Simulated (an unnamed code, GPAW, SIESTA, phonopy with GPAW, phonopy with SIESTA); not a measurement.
## Sn (Fd-3m): phonons from several programs

Wanted: supercells of Sn (Fd-3m) of one size, with several sources of forces.

Calculated with the unnamed code; DFT PBE, scalar-relativistic, plane waves, PAW (first level).

The database entry behind the starting cell differs from later determinations by our own check (about 0.3 % short, nanocrystals), so it need not match the best structure at ambient conditions.

## 1. The structure

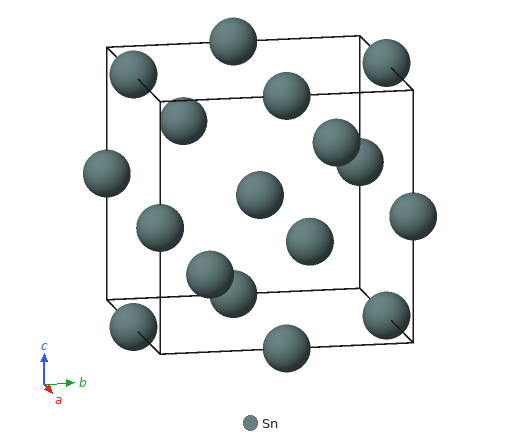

The cell as given, slightly off an axis (tin teal). This picture shows the conventional cell, with its axes. Some periodic images of atoms are drawn too.

Structure file:

```cif
data_structure
_symmetry_space_group_name_H-M 'P 1'
_symmetry_Int_Tables_number 1
_cell_length_a 4.5726
_cell_length_b 4.5726
_cell_length_c 4.5726
_cell_angle_alpha 60.000
_cell_angle_beta 60.000
_cell_angle_gamma 60.000
_cell_volume 67.61
loop_
_atom_site_label
_atom_site_type_symbol
_atom_site_fract_x
_atom_site_fract_y
_atom_site_fract_z
_atom_site_occupancy
Sn1 Sn 0.50000 0.50000 0.50000 1
Sn2 Sn 0.25000 0.25000 0.25000 1
```

## 2. A probe with smearing

A cheap run with smearing and empty bands tells whether the crystal has a gap, which sets the smearing width and the k meshes later on.

File input.yaml:

```yaml
crystal:
  lattice:
    - [-3.2333428, 0.0, 3.2333428]
    - [0.0, 3.2333428, 3.2333428]
    - [-3.2333428, 3.2333428, 0.0]
  atoms:
    - { symbol: Sn, position: [0.5, 0.5, 0.5] }
    - { symbol: Sn, position: [0.25, 0.25, 0.25] }
kpoints:
  mp_grid: { grid: [6, 6, 6] }
hamiltonian:
  xc: pbe
scf:
  occupations: { method: gaussian, width: 0.1 }
output:
  forces: true
  stress: true
  eigenvalues: true
```

Started as:

```bash
$ dft run input.yaml --threads 4 --pin off --max-ram 17408MiB --backend cpu --events-out ev --progress --plain --runs-dir out
```

Numbers of over 12 decimals in the logs are rounded to 6 here.

What it wrote:

```text
Engine: dft, aarch64-unknown-linux-gnu
Pseudopotentials: kind: paw
Pseudopotential: Sn, paw, valence charge 14, recommended cutoff 420 eV (normal), Sn.paw
Functional definition: PBE
  parameter kappa = 0.804
  parameter beta = 0.066725
  exchange = pbe_x(kappa = kappa, mu = beta*pi^2/3)
  correlation = pbe_c(beta = beta)
Crystal: 2 atoms, lattice volume = 67.606 Å³
Basis set: ecut = 420 eV, 1363 PW (Γ), exchange–correlation on 64×64×64 points (8 copies of the dense FFT grid, shifted against one another)
Bands: 18, of which v1, the nominal top of the filled ones, is band 14 counted from 1 (13 counted from 0)
Symmetry: 48 space group operations
Space group: Fd-3m (ITA 227), of the structure as read, at distance tolerance 4.1e-5 Å
k-points: 16 of 216
Non-local potential: Sn, projectors of the file, l = 0: 2, l = 1: 2, l = 2: 2, l = 3: 2
[...]
E_aug_tail   = -0.000001  (compensation charges beyond the density's cutoff)
  E_ewald      = -2351.022677
  E_smearing   = -0.001450  (= −TS)
  E_closure    = 0.000000  (closes the sum)
  Σ components = -12048.324633   (vs F -12048.324633, Δ=0.00e0)
--- Forces (eV/Å), atoms counted from 1 ---
  atom   1  Sn     0.00000000    -0.00000000    -0.00000000
  atom   2  Sn     0.00000000     0.00000000    -0.00000000
  max |Σ_I F_I| component: 9.25e-18 eV/Å
--- Stress (GPa, compression-positive) ---
        3.880614      -0.000000       0.000000
       -0.000000       3.880614       0.000000
        0.000000       0.000000       3.880614
  P = ⅓ Tr σ = 3.8806 GPa (38.806 kbar)
--- Band table (eV; the first three rows and the last of 16) ---
  k-point 0: bands = [... 10 lower, -2.7046, 7.4125, 8.0577, 8.0577, 8.0577, 10.1313, 10.1313, 10.1313]
  k-point 1: bands = [... 10 lower, -2.4347, 5.1772, 7.6069, 7.6069, 8.5575, 10.7041, 10.7041, 11.3601]
  k-point 2: bands = [... 10 lower, -1.6928, 2.8322, 7.0456, 7.0456, 8.1594, 11.1923, 11.1923, 13.6494]
  k-point 15: bands = [... 10 lower, 0.4714, 0.4714, 5.0117, 5.0117, 10.2702, 10.2702, 13.3674, 13.3674]
[key lines of the parts left out:]
SCF converged after 6 iterations
Free energy (F): -12048.324633 eV
Fermi energy:    7.971252 eV
```

It took 0.95 s on 4 threads of Arm Neoverse V1, shared host; peak memory 0.31 GiB.

Numbers from this step:

* pressure: 3.881 GPa
* volume per atom: 33.80 Å³
* gap on the k-mesh: 0 eV

No gap opens on this mesh, so smearing is kept; the start stands at 3.9 GPa.

## 3. Relaxation

Harmonic phonons need atoms free of forces, and the cell at zero pressure is wanted, so the reference level first brings cell and atoms to rest.

Edit input.yaml of step 2 so:

```diff
@@ -9,3 +9,3 @@
 kpoints:
-  mp_grid: { grid: [6, 6, 6] }
+  mp_grid: { grid: [12, 12, 12] }
 hamiltonian:
@@ -18 +18,6 @@
   eigenvalues: true
+relax:
+  adjacent_minimum: "off"
+  f_tol: 0.005
+  max_steps: 80
+  cell: { stress_tol: 0.05 }
```

What it wrote:

```text
[...]
Crystal: 2 atoms, lattice volume = 67.606 Å³
Basis set: ecut = 420 eV, 1363 PW (Γ), exchange–correlation on 64×64×64 points (8 copies of the dense FFT grid, shifted against one another)
Bands: 18, of which v1, the nominal top of the filled ones, is band 14 counted from 1 (13 counted from 0)
Symmetry: 48 space group operations
[...]
k-points: 72 of 1728
[...]
SCF iter   1: F=—  HF=-12048.359814 eV  |F-HF|=—  |Δ(HF+E_count)|=         —  Δρ=6.95e-4  dr2=3.88e-4  ethr=1.77e-3  ⟨swp⟩=5.8  Hψ=6810  notcnv=0
[...]
SCF iter   7: F=-12048.358990 eV  HF=-12048.358990 eV  |F-HF|=8.35e-9  |Δ(HF+E_count)|=   2.82e-7  Δρ=5.23e-6  dr2=1.68e-8  ethr=3.57e-10  ⟨swp⟩=4.0  Hψ=5436  notcnv=0
SCF 1 converged in 7 iterations: F = -12048.358990 eV  dr2 = 1.68e-8
[...]
relax step   1: F+E_penalty+E_count = -12048.35898956 eV  Δ(F+E_penalty+E_count) = +0.000e0 eV  max|allowed force component| = 0.000e0 eV/Å  Δτ_max = 0.0000 Å  P = +3.794 GPa  Ω = 67.606 Å³  (7 SCF iters, dr2 threshold 1.00e-7 eV, accepted)
[...]
relax step   2: F+E_penalty+E_count = -12048.40808754 eV  Δ(F+E_penalty+E_count) = -4.910e-2 eV  max|allowed force component| = 1.373e-17 eV/Å  Δτ_max = 0.0000 Å  P = -1.432 GPa  Ω = 77.107 Å³  energy of the carried Pulay correction = -1.600e-3 eV  (6 SCF iters, dr2 threshold 2.00e-7 eV, accepted)
[...]
relax step   4: F+E_penalty+E_count = -12048.42443675 eV  Δ(F+E_penalty+E_count) = -5.034e-4 eV  max|allowed force component| = 1.156e-17 eV/Å  Δτ_max = 0.0000 Å  P = +0.022 GPa  Ω = 73.674 Å³  energy of the carried Pulay correction = -1.047e-3 eV  (5 SCF iters, dr2 threshold 1.54e-7 eV, accepted)
[...]
relax step   5: F+E_penalty+E_count = -12048.42537873 eV  Δ(F+E_penalty+E_count) = -9.420e-4 eV  max|allowed force component| = 6.957e-18 eV/Å  Δτ_max = 0.0000 Å  P = +0.015 GPa  Ω = 73.674 Å³  stress off target by 1.52e-2 GPa  SCF on the basis re-selected at this cell (its energy is not comparable with the rows above)  (6 SCF iters)
basis re-selected at this cell: Δ(F+E_penalty+E_count) = -9.420e-4 eV, ΔP = -0.007 GPa vs the last step (what re-selecting the basis moved, of the pressure what is left beyond the Pulay correction that the steps carried, after the strain that the cell walked since its last selection, with what the two solves' SCF thresholds leave and, on support functions, any second-order correction that the steps lacked; it is no m [...]
SCF converged after 6 iterations
Free energy (F): -12048.425379 eV
[...]
Internal energy: -12048.424081 eV  (E = F + TS)
E sigma→0 (E₀):  -12048.424730 eV
Entropy (-TS):   -0.001298 eV (-0.649 meV/atom)
Fermi energy:    6.884232 eV
[...]
--- Stress (GPa, compression-positive) ---
        0.015191       0.000000       0.000000
        0.000000       0.015191      -0.000000
        0.000000      -0.000000       0.015191
  P = ⅓ Tr σ = 0.0152 GPa (0.152 kbar)
--- Band table (eV; the first three rows and the last of 72) ---
  k-point 0: bands = [... 10 lower, -3.2141, 5.7617, 6.9938, 6.9938, 6.9938, 9.0553, 9.0553, 9.0553]
  k-point 1: bands = [... 10 lower, -3.1518, 5.1125, 6.8690, 6.8690, 7.2569, 9.2186, 9.2186, 9.2971]
  k-point 2: bands = [... 10 lower, -2.9680, 4.0200, 6.5977, 6.5977, 7.2912, 9.5725, 9.5725, 10.0639]
  k-point 71: bands = [... 10 lower, -0.3163, -0.3163, 4.1700, 4.1700, 10.1108, 10.1108, 10.9158, 10.9158]
--- Relaxed structure (4 steps of the walk, 4 accepted, 1 SCFs on fresh bases) ---
  F+E_penalty+E_count = -12048.42537873 eV   max|allowed force component| = 6.957e-18 eV/Å   (the final SCF, on the basis selected at the relaxed cell)
  cell:  # Å, volume = 73.6742 Å³
    - [-3.327325, 0, 3.327325]
    - [0, 3.327325, 3.327325]
    - [-3.327325, 3.327325, 0]
  atoms:
    - { symbol: Sn, position: [0.5, 0.5, 0.5] }
    - { symbol: Sn, position: [0.25, 0.25, 0.25] }
```

It took 7.6 s on 4 threads; peak memory 0.41 GiB; 27 s of CPU time.

The steps of the relaxation:

| step | energy less that of the first step (eV) | largest force component (eV/Å) | pressure (GPa) | volume (Å³) |
| --- | --- | --- | --- | --- |
| 1 | 0.0000 | 0.0000 | 3.79 | 67.61 |
| 2 | -0.0491 | 0.0000 | -1.43 | 77.11 |
| 3 | -0.0649 | 0.0000 | -0.25 | 74.25 |
| 4 | -0.0654 | 0.0000 | 0.02 | 73.67 |
| 5* | -0.0664 | 0.0000 | 0.02 | 73.67 |

Relaxation steps marked * repeat the geometry before them on a plane-wave basis chosen anew for their cell, so energy and pressure can jump there.

Forces are held to the 48 operations that the run works with; a distortion that breaks them can't arise in this run.

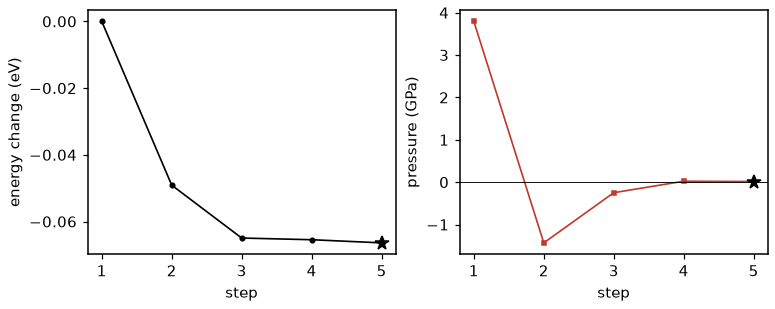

Energy and pressure along the relaxation. Stars mark steps on a basis chosen anew.

| conventional cell, symmetrised | before | after | change |
| --- | --- | --- | --- |
| a (Å) | 6.467 | 6.655 | +2.9 % |
| b (Å) | 6.467 | 6.655 | +2.9 % |
| c (Å) | 6.467 | 6.655 | +2.9 % |
| volume (Å³/atom) | 33.80 | 36.84 | +9.0 % |

The relaxed structure:

```xyz
2
Lattice="-3.3273 0.0000 3.3273 0.0000 3.3273 3.3273 -3.3273 3.3273 0.0000" Properties=species:S:1:pos:R:3 pbc="T T T"
Sn   -3.3273    3.3273    3.3273
Sn   -1.6637    1.6637    1.6637
```

Worked out from the results:

```yaml
pressure: 0.01519 GPa
volume_per_atom: 36.84 Å³
```

## 4. Relaxing the cell and atoms

The search is taken up again from its last cell.

input.yaml, the sections that differ from step 3:

```yaml
crystal:
  lattice:
    - [-3.3273248803, 0.0, 3.3273248803]
    - [0.0, 3.3273248803, 3.3273248803]
    - [-3.3273248803, 3.3273248803, 0.0]
  atoms:
    - { symbol: Sn, position: [0.5, 0.5, 0.5] }
    - { symbol: Sn, position: [0.25, 0.25, 0.25] }
# kpoints, hamiltonian, scf, output, relax: as in step 3
```

What it wrote:

```text
[...]
Crystal: 2 atoms, lattice volume = 73.674 Å³
Basis set: ecut = 420 eV, 1459 PW (Γ), exchange–correlation on 64×64×64 points (8 copies of the dense FFT grid, shifted against one another)
Bands: 18, of which v1, the nominal top of the filled ones, is band 14 counted from 1 (13 counted from 0)
Symmetry: 48 space group operations
[...]
k-points: 72 of 1728
[...]
SCF iter   1: F=—  HF=-12048.426135 eV  |F-HF|=—  |Δ(HF+E_count)|=         —  Δρ=8.46e-4  dr2=1.05e-3  ethr=1.77e-3  ⟨swp⟩=6.0  Hψ=6735  notcnv=0
[...]
SCF iter   7: F=-12048.425379 eV  HF=-12048.425379 eV  |F-HF|=1.18e-8  |Δ(HF+E_count)|=   1.81e-7  Δρ=2.73e-6  dr2=3.47e-9  ethr=3.57e-10  ⟨swp⟩=6.6  Hψ=6258  notcnv=0
SCF 1 converged in 7 iterations: F = -12048.425379 eV  dr2 = 3.47e-9
[...]
relax step   1: F+E_penalty+E_count = -12048.42537873 eV  Δ(F+E_penalty+E_count) = +0.000e0 eV  max|allowed force component| = 4.626e-18 eV/Å  Δτ_max = 0.0000 Å  P = +0.015 GPa  Ω = 73.674 Å³  (7 SCF iters, dr2 threshold 1.00e-7 eV, accepted)
[...]
eigensolver tolerance schedule: the retry pair's looser diagonalisation over-reported the residual by 19343.47 of it (diagonalisation noise at an unbounded share of the residual, at the tolerance the schedule requests for it); recorded, not acted on — ethr = c·dr2/N_el stays at c = 1.0e-1
[...]
SCF 2 converged in 5 iterations: F = -12048.425379 eV  dr2 = 3.04e-12
relax step   2: F+E_penalty+E_count = -12048.42537873 eV  Δ(F+E_penalty+E_count) = -3.189e-9 eV  max|allowed force component| = 2.313e-18 eV/Å  Δτ_max = 0.0000 Å  P = +0.015 GPa  Ω = 73.674 Å³  stress off target by 1.52e-2 GPa  SCF on the basis re-selected at this cell (its energy is not comparable with the rows above)  (5 SCF iters)
[...]
SCF converged after 5 iterations
Free energy (F): -12048.425379 eV
[...]
Internal energy: -12048.424081 eV  (E = F + TS)
E sigma→0 (E₀):  -12048.424730 eV
Entropy (-TS):   -0.001298 eV (-0.649 meV/atom)
Fermi energy:    6.884236 eV
[...]
--- Stress (GPa, compression-positive) ---
        0.015184      -0.000000       0.000000
        0.000000       0.015184      -0.000000
        0.000000      -0.000000       0.015184
  P = ⅓ Tr σ = 0.0152 GPa (0.152 kbar)
--- Band table (eV; the first three rows and the last of 72) ---
  k-point 0: bands = [... 10 lower, -3.2141, 5.7617, 6.9938, 6.9938, 6.9938, 9.0553, 9.0553, 9.0553]
  k-point 1: bands = [... 10 lower, -3.1518, 5.1125, 6.8690, 6.8690, 7.2569, 9.2186, 9.2186, 9.2971]
  k-point 2: bands = [... 10 lower, -2.9680, 4.0200, 6.5978, 6.5978, 7.2912, 9.5725, 9.5725, 10.0639]
  k-point 71: bands = [... 10 lower, -0.3163, -0.3163, 4.1700, 4.1700, 10.1108, 10.1108, 10.9158, 10.9158]
--- Relaxed structure (1 steps of the walk, 1 accepted, 1 SCFs on fresh bases) ---
[...]
cell:  # Å, volume = 73.6742 Å³
    - [-3.3273248803, 0.0, 3.3273248803]
    - [0.0, 3.3273248803, 3.3273248803]
    - [-3.3273248803, 3.3273248803, 0.0]
  atoms:
    - { symbol: Sn, position: [0.5, 0.5, 0.5] }
    - { symbol: Sn, position: [0.25, 0.25, 0.25] }
```

Run time: 3.3 s. Hardware: 4 threads; peak memory 0.41 GiB; 12 s of CPU time.

Little changed from the start: no atom moved by 0.005 Å and no cell edge by 0.1 %.

Numbers from this step:

| Quantity | Value |
| --- | --- |
| pressure | 0.01518 GPa |

## 5. Tight relaxation

Linear response wants forces and stress near zero, so the relaxation is tightened. Mesh or smearing change with it, which can move the cell a little.

input.yaml, the sections that differ from step 4:

```yaml
scf:
  occupations: { method: methfessel_paxton, width: 0.15 }
output:
  forces: true
  stress: true
  eigenvalues: true
  write_density: true
  write_potential: true
  elf: true
  volumetric_format: npy
relax:
  adjacent_minimum: "off"
  f_tol: 0.001
  max_steps: 60
  cell: { stress_tol: 0.01 }
# crystal, kpoints, hamiltonian: as in step 4
```

What it wrote:

```text
[...]
Crystal: 2 atoms, lattice volume = 73.674 Å³
Basis set: ecut = 420 eV, 1459 PW (Γ), exchange–correlation on 64×64×64 points (8 copies of the dense FFT grid, shifted against one another)
Bands: 18, of which v1, the nominal top of the filled ones, is band 14 counted from 1 (13 counted from 0)
Symmetry: 48 space group operations
[...]
k-points: 72 of 1728
[...]
SCF iter   1: F=—  HF=-12048.425660 eV  |F-HF|=—  |Δ(HF+E_count)|=         —  Δρ=8.46e-4  dr2=1.05e-3  ethr=1.77e-3  ⟨swp⟩=5.4  Hψ=6486  notcnv=0
[...]
SCF iter   7: F=-12048.424903 eV  HF=-12048.424903 eV  |F-HF|=1.24e-8  |Δ(HF+E_count)|=   1.67e-7  S|Δr|=    0.00e0  Δρ=2.46e-6  dr2=2.90e-9  ethr=3.57e-10  ⟨swp⟩=10.4  Hψ=9925  notcnv=0
SCF 1 converged in 7 iterations: F = -12048.424903 eV  dr2 = 2.90e-9
[...]
relax step   1: F+E_penalty+E_count = -12048.42490329 eV  Δ(F+E_penalty+E_count) = +0.000e0 eV  max|allowed force component| = 6.930e-18 eV/Å  Δτ_max = 0.0000 Å  P = +0.013 GPa  Ω = 73.674 Å³  (7 SCF iters, dr2 threshold 1.00e-7 eV, accepted)
[...]
relax step   2: F+E_penalty+E_count = -12048.42489936 eV  Δ(F+E_penalty+E_count) = +3.929e-6 eV  max|allowed force component| = 9.270e-18 eV/Å  Δτ_max = 0.0000 Å  P = -0.004 GPa  Ω = 73.708 Å³  energy of the carried Pulay correction = -4.878e-6 eV  (5 SCF iters, dr2 threshold 3.99e-10 eV, accepted)
[...]
relax step   3: F+E_penalty+E_count = -12048.42490863 eV  Δ(F+E_penalty+E_count) = -9.275e-6 eV  max|allowed force component| = 4.163e-17 eV/Å  Δτ_max = 0.0000 Å  P = -0.004 GPa  Ω = 73.708 Å³  stress off target by 3.75e-3 GPa  SCF on the basis re-selected at this cell (its energy is not comparable with the rows above)  (7 SCF iters)
[...]
SCF converged after 7 iterations
Stability not checked: this state was not tested for a lower state beside it, because cold or Methfessel-Paxton smearing, or corrected tetrahedra, fill the levels in a way that the test cannot read (fill_not_monotonic; see scf.lower_state_search)
Free energy (F): -12048.424909 eV
[...]
Internal energy: -12048.424477 eV  (E = F + TS)
E sigma→0 (E₀):  -12048.424801 eV
Entropy (-TS):   -0.000431 eV (-0.216 meV/atom)
Fermi energy:    6.874467 eV
[...]
--- Stress (GPa, compression-positive) ---
       -0.003753       0.000000      -0.000000
        0.000000      -0.003753      -0.000000
       -0.000000      -0.000000      -0.003753
  P = ⅓ Tr σ = -0.0038 GPa (-0.038 kbar)
--- Band table (eV; the first three rows and the last of 72) ---
  k-point 0: bands = [... 10 lower, -3.2167, 5.7533, 6.9884, 6.9884, 6.9884, 9.0498, 9.0498, 9.0498]
  k-point 1: bands = [... 10 lower, -3.1544, 5.1054, 6.8637, 6.8637, 7.2507, 9.2130, 9.2130, 9.2913]
  k-point 2: bands = [... 10 lower, -2.9707, 4.0139, 6.5927, 6.5927, 7.2849, 9.5667, 9.5667, 10.0574]
  k-point 71: bands = [... 10 lower, -0.3204, -0.3204, 4.1664, 4.1664, 10.1040, 10.1040, 10.9102, 10.9102]
--- Relaxed structure (2 steps of the walk, 2 accepted, 1 SCFs on fresh bases) ---
[...]
cell:  # Å, volume = 73.7082 Å³
    - [-3.327836, 0, 3.327836]
    - [0, 3.327836, 3.327836]
    - [-3.327836, 3.327836, 0]
  atoms:
    - { symbol: Sn, position: [0.500000, 0.500000, 0.500000] }
    - { symbol: Sn, position: [0.250000, 0.250000, 0.250000] }
```

Run time: 5.2 s. Hardware: 4 threads; peak memory 0.42 GiB.

Little changed from the start: no atom moved by 0.005 Å and no cell edge by 0.1 %.

Numbers from this step:

```
pressure        : -0.003753 GPa
volume per atom : 36.85 Å³
```

The pressure is down to 0.004 GPa, small enough for phonons.

(Part 1 of 3 ends here.)

[Host names and launcher messages were left out of these logs when they were recorded.]

[Logs are printed without paths, hosts, clocks, repeated set-up lines and the standing remarks that a program may print on its own settings, such as how far it seeks lower states.]

[Hosts, paths, dates, database ids (printed as entryN), source tags and the programs' standing remarks are cut or masked in the printed files.]
